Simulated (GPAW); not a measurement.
## Energy-loss spectra of ZrSe2 at finite momentum

What would EELS show for ZrSe2 at finite q? The cell comes from an older database entry, whose edges can differ from later determinations, mostly by under a per cent.

Main program and level: GPAW 26.7.0; DFT, PBE, plane-wave PAW (GPAW data sets), scalar-relativistic, RPA, finite momentum transfer.

The database entry behind the starting cell differs from later determinations by our own check (c about 0.8 % long), so it need not match the best structure at ambient conditions.

## Step 1: Starting point

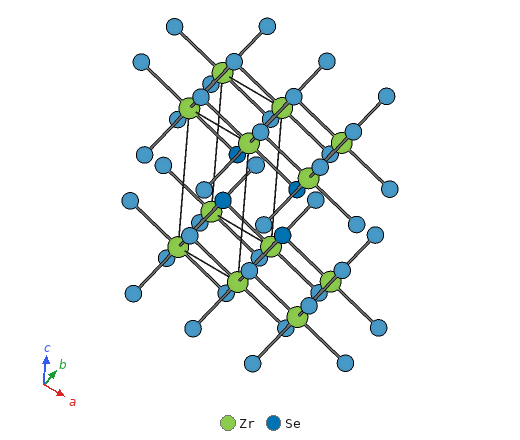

The cell as given, from a free direction (zirconium green, selenium blue). 2×1×1 cells are drawn. Some periodic images of atoms are drawn too.

Structure file:

```xyz
3
Lattice="3.7980 0.0000 0.0000 -1.8990 3.2892 0.0000 0.0000 0.0000 6.1920" Properties=species:S:1:pos:R:3 pbc="T T T"
Zr    0.0000    0.0000    0.0000
Se    1.8990    1.0964    4.6440
Se    0.0000    2.1928    1.5480
```

## Step 2: Bands for the response

At the fixed density, many empty bands are solved on the mesh of the response, since the spectrum sums over them.

This step: DFT, PBE, plane-wave PAW (GPAW data sets), scalar-relativistic, bands at fixed density (GPAW 26.7.0).

Input file nscf.py:

```python
from ase.dft.bandgap import bandgap
from gpaw import GPAW, FermiDirac

calc = GPAW('gs.gpw').fixed_density(kpts={'size': (9, 9, 5), 'gamma': True}, nbands=74, convergence={'bands': 68},
                                    occupations=FermiDirac(0.001), txt='nscf.txt')
print('gap (eV)', bandgap(calc, output=None)[0])
print('direct gap (eV)', bandgap(calc, direct=True, output=None)[0])
print('top band over the Fermi level (eV)', min(calc.get_eigenvalues(kpt=k)[67] for k in range(len(calc.get_ibz_k_points()))) - calc.get_fermi_level())
calc.write('full.gpw', mode='all')
```

On the command line:

```bash
$ OMP_NUM_THREADS=1 python nscf.py
```

Numbers of over 12 decimals in the logs are rounded to 6 here.

What it wrote:

```text
Diagonalizing LCAO Hamiltonian
Converting LCAO to pw mode
convergence criteria:
- Maximum integral of absolute [eigenst]ate change: 4e-08 eV^2 / valence electron
maximum number of iterations: 150

SCF iterations
|iter     |      energy | eigst |  dens |
|iter:   1||             | +3.88 |       |
|iter:   2||             | +2.66 |       |
|iter:   3||             | +1.59 |       |
[...]
|iter:  19||             | -6.85 |       |
|iter:  20||             | -7.26 |       |
|iter:  21||             | -7.48c|       |
SCF steps: 21
  __  _  _
 | _ |_)|_||  |
 |__||  | ||/\| - 26.7.0

Versions:
  Python: 3.12.14
  ASE:    3.29.0
  Numpy:  2.5.5
  Scipy:  1.18.1
  Libxc:  7.0.0

Input parameters:
  mode=PW(ecut=500.0),
  convergence={'bands': 68},
  gpts=array([20, 20, 32]),
  kpts=MonkhorstPack(size=(9, 9, 5), gamma=True),
  maxiter=150,
  nbands=74,
  occupations=Occupations(name='fermi-dirac', width=0.001, fixmagmom=False),
  parallel={},
  xc=XC(name='PBE')

--- standard output ---
gap (eV) 0.408858
direct gap (eV) 1.054172
top band over the Fermi level (eV) 38.091479
```

It took 3.3 min on 1 thread of Arm Neoverse V1, shared host; peak memory 0.29 GiB.

This step gave:

- gap on the k-mesh: 0.4089 eV
- direct gap on the mesh: 1.054 eV

## Step 3: Loss at finite momentum

The inverse dielectric function at finite momentum is what electrons and inelastic X-rays measure.

This step: DFT, PBE, plane-wave PAW (GPAW data sets), scalar-relativistic, RPA, finite momentum transfer (GPAW 26.7.0).

Input file eels.py:

```python
import numpy as np
from gpaw.response.df import DielectricFunction

df = DielectricFunction('full.gpw', frequencies={'type': 'nonlinear', 'domega0': 0.03, 'omega2': 8},
                        ecut=50,
                        eta=0.15,
                        nbands=68,
                        txt='df.txt')
for i, q_c in enumerate([[0.1111111111, 0.0000000000, 0.0000000000], [0.2222222222, 0.0000000000, 0.0000000000], [0.3333333333, 0.0000000000, 0.0000000000], [0.4444444444, 0.0000000000, 0.0000000000]]):
    df.get_eels_spectrum(xc='RPA', q_c=np.array(q_c), filename=f'eels_{i}.csv')
```

On the command line:

```bash
$ OMP_NUM_THREADS=1 python eels.py
```

What it wrote:

```text
Using integrator: PointIntegrator
NonLinearFrequencyDescriptor(from 0.000 to 90.926 eV, 532 points)
Nonperiodic BCs:  [False False False]
Using integrator: PointIntegrator
NonLinearFrequencyDescriptor(from 0.000 to 90.926 eV, 532 points)
Nonperiodic BCs:  [False False False]

Calculating chi0 body with:
    Ground state adapter containing:
    Number of spins: 1
    Number of kpoints: 405
    Number of irreducible kpoints: 50
    Number of completely occupied states: 12
    Number of partially occupied states: 12

    Linear response parametrization:
    q_c: [0.1111111111, 0.0, 0.0]
    Number of frequency points: 532
    Planewave cutoff: 50.0
    Number of bands: 68
    Number of planewaves: 58
    Broadening (eta): 0.15

Integrating chi0 body.

Symmetries of q_c:
    Direct symmetries (Uq -> q): 2
    Indirect symmetries (TUq -> q): 0
In total 2 allowed symmetries.

225 groups of equivalent kpoints. 44.444444% reduction.

Integral kind: spectral function
```

Run time: 1.8 min. Hardware: 1 thread; peak memory 0.36 GiB.

Read-outs, printed or worked out from the files:

- centre of weight of the strongest loss peak in the window: 18.98 eV

The loss function −Im 1/ε(q,E) has structure finer than the step of the table below, so its rows give means over 5 eV, whole bins alone (the curve runs from 0 to 36 eV). Peaks (eV: height): q = 0.21 Å⁻¹ 18.3: 2.20, 31.1: 0.572; q = 0.42 Å⁻¹ 19.8: 1.81, 31.1: 0.505; q = 0.64 Å⁻¹ 19.8: 1.57, 21.3: 1.61, 35.5: 0.518; q = 0.85 Å⁻¹ 22.2: 1.44, 35.5: 0.514.

The momentum lies along (0.87, 0.50, 0.00); sum at mesh points, not converged in k. The loss function −Im 1/ε(q,E) by energy loss; means over each step:

```tsv
energy loss (eV)	q = 0.21 Å⁻¹	q = 0.42 Å⁻¹	q = 0.64 Å⁻¹	q = 0.85 Å⁻¹
5	0.134	0.126	0.119	0.113
10	0.416	0.378	0.330	0.289
15	0.990	0.918	0.798	0.648
20	1.68	1.56	1.40	1.16
25	0.593	0.680	0.800	0.926
30	0.348	0.346	0.348	0.375
```

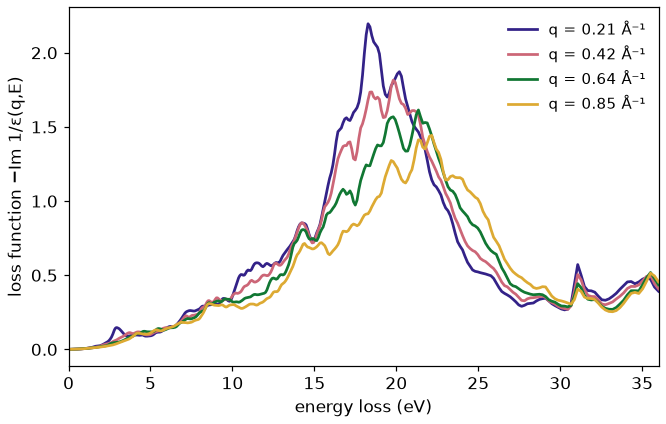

Loss function −Im 1/ε(q,E) against energy loss.

## Step 4: Outcome

| Quantity | Value |
| --- | --- |
| centre of weight of the strongest loss peak in the window (loss at finite momentum, q = 0.21 per Å) | 19.0 eV |

What this shows: At q = 0.21 Å⁻¹ the loss function has distinct maxima near 14.3 eV, 18.3 eV, 20.2 eV and 31.1 eV. Heights and fine structure depend on the k-mesh and the broadening typed. The window ends at 36 eV, and stronger loss can lie above it. Excitons are missing, and the PBE gap sets the onset of loss too low as a rule.

[Machine, clock and banner lines and Python warnings are left out of the logs.]

[Logs are printed without paths, hosts, clocks, repeated set-up lines and the standing remarks that a program may print on its own settings, such as how far it seeks lower states.]

[Hosts, paths, dates, database ids (printed as entryN), source tags and the programs' standing remarks are cut or masked in the printed files.]
